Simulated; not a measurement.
# Bands of SrSi₂ along high-symmetry lines

SrSi₂ (space group I4₁/amd, No. 141), with a = 4.429 Å and c = 13.842 Å. These bands were calculated with the LDA functional (a plane-wave cutoff of 420 eV and 12 × 12 × 12 k-points). Dots are the computed points. Zero is the Fermi level.

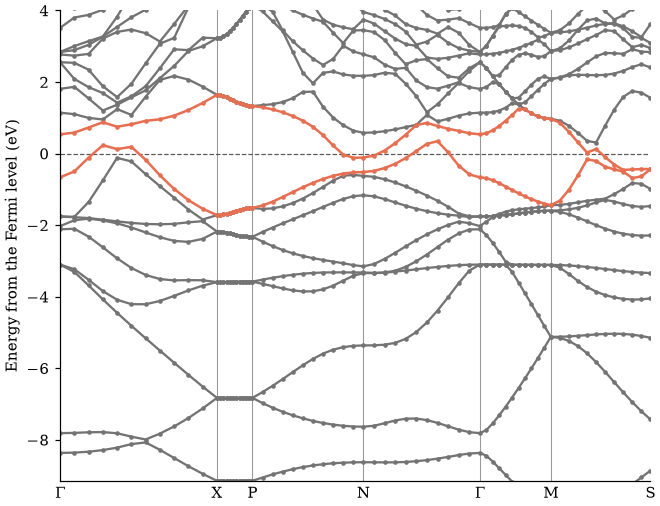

Two bands cross the Fermi level on these lines, so there is no gap. The lowest of them runs from −1.72 eV at X to 0.34 eV between Γ and N (about 36 % of the way from Γ). Another, higher up, runs from −0.46 eV between S and M (about 27 % of the way from S) to 1.64 eV at X.

The run (SCF, bands and DOS, LDA, SrSi2, 6 atoms, k-mesh 12×12×12, cutoff 420 eV, dense mesh 18×18×18) took 26 s on 4 threads of Arm Neoverse V2, shared host.
